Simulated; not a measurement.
# InSe: the dielectric function from several functionals, part 3 of 3

How does InSe absorb light if electrons and holes don't interact? Plan: HSE06 for the gap; optics with PBE on 6×6×2; optics with PBE and scissors to the HSE06 gap on 6×6×2.

Plane waves, PAW; no local fields, no excitons; no spin-orbit coupling unless a run is so named. The steps go on from the part before.

### Step 4. Optics, PBE + 0.74 eV scissors

The scissors of 0.745 eV comes from the difference of HSE06 and PBE direct gaps in separate runs.

The input, input.yaml:

```yaml
crystal:
  lattice:
    - [4.0181119109, 0.0, 0.0]
    - [-2.0090559554, 3.4797869901, 0.0]
    - [0.0, 0.0, 16.9256134872]
  atoms:
    - { symbol: In, position: [0.3333333333, 0.6666666667, 0.1677023329] }
    - { symbol: In, position: [0.6666666667, 0.3333333333, 0.6677023329] }
    - { symbol: In, position: [0.3333333333, 0.6666666667, 0.3322976671] }
    - { symbol: In, position: [0.6666666667, 0.3333333333, 0.8322976671] }
    - { symbol: Se, position: [0.3333333333, 0.6666666667, 0.5927860118] }
    - { symbol: Se, position: [0.6666666667, 0.3333333333, 0.0927860118] }
    - { symbol: Se, position: [0.3333333333, 0.6666666667, 0.9072139882] }
    - { symbol: Se, position: [0.6666666667, 0.3333333333, 0.4072139882] }
kpoints:
  mp_grid: { grid: [6, 6, 2] }
hamiltonian:
  xc: pbe
scf:
  occupations: { method: fixed }
output:
  optics:
    e_range: [0, 12]
    de: 0.05
    sigma: 0.1
    bands: { spectra_wanted_up_to: 12 }
    scissors: 0.745
```

Run with:

```sh
$ dft run input.yaml --threads 4 --pin off --max-ram 5529MiB --backend cpu --events-out ev --progress --plain --runs-dir out
```

Standard output:

```text
Warning: RAYON_NUM_THREADS=4 ignored (pool sized by the plan → 4); use --threads N
Engine: dft, x86_64-unknown-linux-gnu
Pseudopotentials: kind: paw
Pseudopotential: In, paw, valence charge 13, recommended cutoff 420 eV (normal), In.paw
Pseudopotential: Se, paw, valence charge 16, recommended cutoff 420 eV (normal), Se.paw
Functional definition: PBE
  parameter kappa = 0.804
  parameter beta = 0.06672455060314922
  exchange = pbe_x(kappa = kappa, mu = beta*pi^2/3)
  correlation = pbe_c(beta = beta)
Crystal: 8 atoms, lattice volume = 236.657 Å³
Basis set: ecut = 420 eV, 4653 PW (Γ)
Bands: 70, of which v1, the nominal top of the filled ones, is band 58 counted from 1 (57 counted from 0)
Symmetry: 24 space group operations
Space group: P63/mmc (ITA 194), of the structure as read, at distance tolerance 6.2e-5 Å
k-points: 14 of 72
Non-local potential: In, projectors of the file, l = 0: 2, l = 1: 2, l = 2: 2, l = 3: 2
Non-local potential: Se, projectors of the file, l = 0: 2, l = 1: 2, l = 2: 3, l = 3: 1
PAW form: soft (Blöchl's): semilocal exchange-correlation on the pseudo side does not see the compensation charge
PAW one-centre angular grid: In, 590 points (default); XC on 64 Gauss nodes
PAW one-centre angular grid: Se, 590 points (default); XC on 64 Gauss nodes
Initial density: superposition of atomic densities (neutral atoms: chi_scale 0, normalization atom), corrected by the library's trained network
Initial wavefunctions: pseudopotential atomic-orbital guess
Functional: x = pbe(κ = 0.804, μ = 0.2195149727645171), c = pbe(β = 0.06672455060314922)
SCF iter   1: F=—  HF=-44271.764727 eV  |F-HF|=—  |Δ(HF+E_count)|=         —  Δρ=1.49e-3  dr2=1.33e-2  ethr=1.77e-3  ⟨swp⟩=4.7  Hψ=3234  notcnv=0  defer=132
preconditioner: auto → Resta (q_TF=auto, 2.423 Å⁻¹)  ε∞=3.3  [insulator: Δε(μ)=0.443 eV  Ē_g=13.975 eV  n_scr=66 (ndim 8)  ℏωp=21.0 eV  f_vac=0.093  ε∞_Penn≈3.3]
SCF iter   2: F=—  HF=-44271.760504 eV  |F-HF|=—  |Δ(HF+E_count)|=   4.22e-3  Δρ=5.85e-4  dr2=7.15e-4  ethr=1.15e-5  ⟨swp⟩=2.6  Hψ=1673  notcnv=0  defer=140
SCF iter   3: F=—  HF=-44271.760745 eV  |F-HF|=—  |Δ(HF+E_count)|=   2.41e-4  Δρ=2.95e-4  dr2=1.87e-4  ethr=6.16e-7  ⟨swp⟩=2.4  Hψ=1236  notcnv=0  defer=140
SCF iter   4: F=—  HF=-44271.760922 eV  |F-HF|=—  |Δ(HF+E_count)|=   1.77e-4  Δρ=4.90e-5  dr2=7.35e-6  ethr=1.61e-7  ⟨swp⟩=2.0  Hψ=1141  notcnv=0  defer=133
SCF iter   5: F=—  HF=-44271.760963 eV  |F-HF|=—  |Δ(HF+E_count)|=   4.14e-5  Δρ=1.38e-5  dr2=5.95e-7  ethr=6.33e-9  ⟨swp⟩=2.9  Hψ=1521  notcnv=0  defer=105
SCF iter   6: F=—  HF=-44271.760964 eV  |F-HF|=—  |Δ(HF+E_count)|=   8.87e-7  Δρ=2.98e-6  dr2=2.63e-8  ethr=5.13e-10  ⟨swp⟩=2.0  Hψ=1687  notcnv=0  defer=105
SCF iter   7: F=—  HF=-44271.760964 eV  |F-HF|=—  |Δ(HF+E_count)|=   1.88e-9  Δρ=1.42e-6  dr2=5.00e-9  ethr=2.27e-11  ⟨swp⟩=2.0  Hψ=1687  notcnv=0  defer=105
SCF iter   8: F=—  HF=-44271.760964 eV  |F-HF|=—  |Δ(HF+E_count)|=   6.10e-9  Δρ=3.93e-7  dr2=4.31e-10  ethr=4.31e-12  ⟨swp⟩=2.0  Hψ=1687  notcnv=0  defer=105
SCF iter   9: F=—  HF=-44271.760964 eV  |F-HF|=—  |Δ(HF+E_count)|=   1.02e-9  Δρ=7.87e-8  dr2=2.36e-11  ethr=1.00e-12  ⟨swp⟩=2.0  Hψ=1087  notcnv=0  defer=105
SCF iter  10: F=-44271.760964 eV  HF=-44271.760964 eV  |F-HF|=2.18e-11  |Δ(HF+E_count)|=  5.09e-11  Δρ=2.01e-8  dr2=1.84e-12  ethr=1.00e-12  ⟨swp⟩=10.4  Hψ=4318  notcnv=0
SCF 1 converged in 10 iterations: F = -44271.760964 eV  dr2 = 1.84e-12
NSCF: frozen V_eff on 14 k-points
Optics k sum: 0 of 14 k-points
[...]
output.optics: what the bands over the 116 summed would add to eps1, eps2 and the energy-loss function is held between a lower and an upper bound (8 Lanczos steps). eps1, eps2 and their loss function (loss_summed_bands) are given on every row as the summed bands alone make them. Along an axis, on a row where the two bounds hold the loss function to about 1 % of the greater of itself and 0.5 % of |1/eps|, its cell (loss_completed) is given, with the completed eps1 and eps2 that it is formed of (a cell that is left empty reads nan in the table and null in the record). The two bounds hold it so along every axis on all 241 rows up to 12.000 eV. The run works to bound the rows up to 12.000 eV and no higher ones: a peak of the loss function over that energy may be left empty with no warning. To have the run work for it, set output.optics.bands.spectra_wanted_up_to to a higher energy. perfect_screening_sum, loss_f_sum_n_eff and, beside carriers, perfect_screening_limit are those of loss_summed_bands: over the bounded function the two sums would run over rows that are not all bounded, and lack what the bands left out lay past the top of the energy grid. Bounded is said of the bands left out alone, which are those that the basis at basis.ecutwfc holds: it says nothing of that cutoff, of the k-point mesh, of what the sum inside its cells errs by (eps2_relative_error), of the factors of all_electron_strengths, nor of how far the SCF is converged. The bands left out are taken at the k-points, and what their mean over the points' cells stands off that by is in neither bound: the run's estimate of it, which the test of a row counts in, is 0.06 % of |eps| at the most among the values given; where the mean stood off by over 0.5 % the points' spread read 0.1 to 3 times that
SCF converged after 10 iterations
Free energy (F): -44271.760964 eV
Harris-Foulkes:  -44271.760964 eV  (|F-HF|=2.18e-11)
Internal energy: -44271.760964 eV  (E = F + TS)
E sigma→0 (E₀):  -44271.760964 eV
Fermi energy:    7.104492 eV
--- Per-component energies (eV) ---
  E_band       = -1841.324587
  E_kinetic    = 1446.336711
  E_local      = -15931.740561  (includes V_loc(G=0)·N_el)
  E_nonlocal   = -914.224092
  E_hartree    = 7343.097805
  E_xc         = -1277.857084
  E_vxc        = -789.548004  (∫ρ·V_xc dr)
  E_paw        = -24265.392850  (= ΣΔE_a)
  E_vpaw       = -338.341908  (= ΣTr[D̂ρ^β])
  E_aug_tail   = -0.002292  (compensation charges beyond the density's cutoff)
  E_ewald      = -10671.978602
  E_smearing   = -0.000000  (= −TS)
  E_closure    = -0.000000  (closes the sum)
  Σ components = -44271.760964   (vs F -44271.760964, Δ=0.00e0)
--- Band table (eV; the first three rows and the last of 14) ---
  k-point 0: bands = ["-40.3130", "-40.3130", "-40.3130", "-40.3130", "-40.3130", "-40.3130", "-40.3130", "-40.3130", "-40.2838", "-40.2838", "-40.2838", "-40.2838", "-40.2837", "-40.2837", "-40.2837", "-40.2837", "-40.2729", "-40.2729", "-40.2729", "-40.2729", "-7.6763", "-7.6758", "-7.4857", "-7.4857", "-7.4854", "-7.4854", "-7.4007", "-7.4007", "-7.4006", "-7.4006", "-7.3899", "-7.3899", "-7.3898", "-7.3898", "-7.2099", "-7.2099", "-7.2097", "-7.2097", "-7.2005", "-7.1947", "-6.3650", "-6.2199", "-6.1368", "-5.9826", "0.8418", "1.1512", "2.9015", "3.7149", "5.6587", "5.7510", "5.7510", "5.8256", "5.8256", "5.9165", "5.9165", "5.9950", "5.9950", "7.1045", "7.5536", "8.7802", "9.2356", "9.2538", "11.3545", "11.3545", "11.4793", "11.4793", "12.3725", "12.5660", "12.5660", "12.8004"]
  k-point 1: bands = ["-40.3130", "-40.3130", "-40.3130", "-40.3130", "-40.3130", "-40.3130", "-40.3130", "-40.3130", "-40.2838", "-40.2838", "-40.2838", "-40.2838", "-40.2837", "-40.2837", "-40.2837", "-40.2837", "-40.2729", "-40.2729", "-40.2729", "-40.2729", "-7.6760", "-7.6760", "-7.4856", "-7.4856", "-7.4856", "-7.4856", "-7.4006", "-7.4006", "-7.4006", "-7.4006", "-7.3899", "-7.3899", "-7.3899", "-7.3899", "-7.2098", "-7.2098", "-7.2098", "-7.2098", "-7.1976", "-7.1976", "-6.3140", "-6.3140", "-6.0381", "-6.0381", "0.9794", "0.9794", "3.2819", "3.2819", "5.7800", "5.7800", "5.7800", "5.7800", "5.9641", "5.9641", "5.9641", "5.9641", "6.2470", "6.2470", "8.3303", "8.3303", "9.2489", "9.2489", "11.4119", "11.4119", "11.4119", "11.4119", "12.6846", "12.6846", "12.6870", "12.6870"]
  k-point 2: bands = ["-40.3130", "-40.3130", "-40.3130", "-40.3130", "-40.3129", "-40.3129", "-40.3129", "-40.3129", "-40.2838", "-40.2838", "-40.2838", "-40.2838", "-40.2837", "-40.2837", "-40.2836", "-40.2836", "-40.2729", "-40.2729", "-40.2728", "-40.2728", "-7.6813", "-7.6808", "-7.5702", "-7.5625", "-7.5095", "-7.5000", "-7.4823", "-7.4820", "-7.3970", "-7.3970", "-7.3820", "-7.3819", "-7.3760", "-7.3759", "-7.2527", "-7.2503", "-7.2122", "-7.2119", "-7.1225", "-7.1219", "-6.0811", "-5.9547", "-5.8744", "-5.7376", "1.0162", "1.2137", "2.9828", "3.2213", "4.4414", "4.5563", "4.7294", "5.3369", "5.4197", "5.5262", "5.6230", "5.7400", "6.0841", "6.8756", "8.7739", "9.2668", "9.7564", "10.0354", "10.7110", "10.9494", "11.5386", "11.6302", "11.6555", "12.0178", "12.7800", "13.1401"]
  k-point 13: bands = ["-40.3129", "-40.3129", "-40.3128", "-40.3128", "-40.3128", "-40.3128", "-40.3128", "-40.3128", "-40.2839", "-40.2839", "-40.2838", "-40.2838", "-40.2838", "-40.2838", "-40.2837", "-40.2837", "-40.2727", "-40.2727", "-40.2727", "-40.2727", "-7.8034", "-7.8034", "-7.7096", "-7.7096", "-7.6110", "-7.6110", "-7.5052", "-7.5052", "-7.3898", "-7.3898", "-7.3507", "-7.3507", "-7.3399", "-7.3399", "-7.2463", "-7.2463", "-7.2426", "-7.2426", "-7.0407", "-7.0407", "-4.9292", "-4.9292", "-4.8619", "-4.8619", "0.9023", "0.9023", "1.6649", "1.6649", "3.1474", "3.1474", "3.5724", "3.5724", "4.5618", "4.5618", "4.7790", "4.7790", "5.5416", "5.5416", "8.9208", "8.9208", "9.4865", "9.4865", "10.5943", "10.5943", "11.4821", "11.4821", "12.8239", "12.8239", "13.7096", "13.7096"]
```

It took 2.9 min on 4 threads of Intel Xeon Platinum 8259CL at 2.50GHz (Skylake/Cascade Lake), shared host; peak memory 1.7 GiB.

optics.tsv begins:

```
# eps_inf(xx yy zz) = 7.511605 7.511605 8.789408
# eps_inf_bands = all
# eps_inf_summed_bands(xx yy zz) = 7.386201 7.386201 8.663254
# eps_inf_completed(xx yy zz) = 7.511605 7.511605 8.789408
# eps2_relative_error = 0.0012
# eps_inf_relative_error = 0.0038
# f_sum_n_eff(xx yy zz) = 45.264616 45.264616 45.228145 of n_electrons = 116.000000
# n_bands = 116
# n_bands_set_by = photon_energy
# valid_up_to_ev = 19.220909
# least_direct_gap_ev = 4.491244e-1 at k(fractional) = 0.000000 0.000000 0.000000, k_point = 0, channel = 0, bands = 57 58 (counted from 0)
```

The dielectric function from optics.tsv (yy equals xx), one row in 14 (narrow peaks fall between the rows):

```tsv
E (eV)	ε₂ xx	ε₂ zz	ε₁ xx	ε₁ zz
0.95	0.00	0.00	7.65	9.65
1.65	0.10	2.57	8.32	9.36
2.35	0.53	2.39	9.78	9.66
3.05	1.63	2.95	11.33	12.82
3.75	4.95	18.05	13.44	9.18
4.45	15.24	10.72	12.56	1.12
5.15	16.67	5.13	-1.10	0.43
5.85	7.28	8.69	-2.07	1.56
6.55	7.75	5.93	0.18	-0.23
7.25	7.25	7.63	-5.10	-3.56
7.95	3.76	2.51	-3.33	-2.24
8.65	2.60	2.52	-2.65	-0.79
9.35	2.11	3.89	-1.67	-1.23
10.05	1.95	1.95	-1.48	-1.53
10.75	1.51	1.55	-1.56	-1.03
11.45	1.11	1.47	-1.39	-1.05
```

Tallest peaks of ε₂ (mean of the periodic axes): 10.0 at 3.85 eV, 16.6 at 4.70 eV, 13.1 at 5.10 eV.

### Step 5. Comparison

```
                 level   mesh  least direct gap on the mesh (eV)                         ε∞  tallest peak of ε₂     time
                   PBE  6×6×2                               0.45  8.64 (xx, yy), 11.02 (zz)     16.6 at 3.95 eV  3.7 min
PBE + 0.74 eV scissors  6×6×2                               1.19   7.51 (xx, yy), 8.79 (zz)     16.6 at 4.70 eV  2.9 min
```

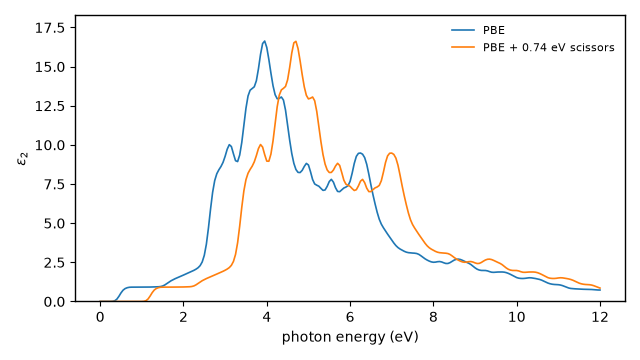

ε₂ by level, mean of the periodic axes.

### Step 6. Outcome

This closing draws on all 3 parts.

| quantity | value |
| --- | --- |
| ε∞, PBE | 8.64 (xx, yy), 11.02 (zz) |
| ε∞, PBE + 0.74 eV scissors | 7.51 (xx, yy), 8.79 (zz) |
| tallest peak of ε₂, PBE | 16.6 at 3.95 eV |
| tallest peak of ε₂, PBE + 0.74 eV scissors | 16.6 at 4.70 eV |
| HSE06 direct gap | 1.19 eV |

What this shows: From PBE to PBE + 0.74 eV scissors the direct gap grows from 0.45 to 1.19 eV, and ε∞ goes from 9.43 to 7.94 (mean of the axes): a wider gap screens less. With a direct gap of only 0.45 eV, ε∞ hangs on the few k points next to it, so this mesh fixes it only roughly. The response is anisotropic: with PBE ε∞ is 8.64 (xx, yy), 11.02 (zz). Local fields and excitons are left out: both change ε∞, and without excitons the onset lacks its lines.
